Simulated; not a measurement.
# HgBr3: which structure is lowest, part 4 of 4

2 trial structures of HgBr3 are relaxed, then compared.

DFT PBE, scalar-relativistic, plane waves, PAW. The steps go on from the part before.

### 8 Ranking

The summary covers parts 1 to 4.

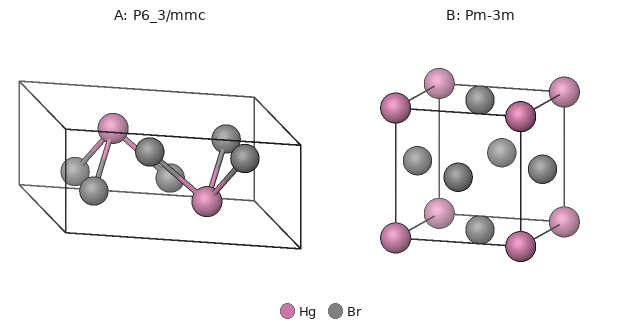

The relaxed structures, one cell each, at one scale.

Formation energies count from the elements, computed with the same settings in runs not shown here.

```
candidate                                                                start  space group at the end  atoms  volume (Å³/atom)  energy above the lowest (meV/atom)  gap on the mesh (eV)  formation energy (eV/atom)
        A  structure listed in a database for this formula (P6_3/mmc, No. 194)                P6_3/mmc      8             33.76                                 0.0                  0.00                      -0.072
        B                                   Cu3Au (L1_2) type (Pm-3m, No. 221)                   Pm-3m      4             27.66                               449.0                  0.00                      +0.377
```

**Reading.** The lowest is A, in P6_3/mmc; B follows 449 meV/atom higher. The ranking holds among these candidates alone. With -0.07 eV/atom the lowest lies under the elements, which doesn't yet make it stable against other compounds of them. Spin-orbit coupling is left out for Hg. The final runs have no spin polarisation, so no magnetic state was tried and one may lie lower.

Timing: 5 timed runs behind this (inputs of 4 to 8 atoms) needed 1.5 s to 2.3 min of wall time each (median 48 s), on one thread of Arm Neoverse V2. Of these: PBE single point (2 runs), 1.5 to 7.5 s each; PBE cell relaxation (2 runs), 48 s to 2.3 min each. Each time covers all that its run computed. The hosts were shared, so the times are rough. The program was a development build.
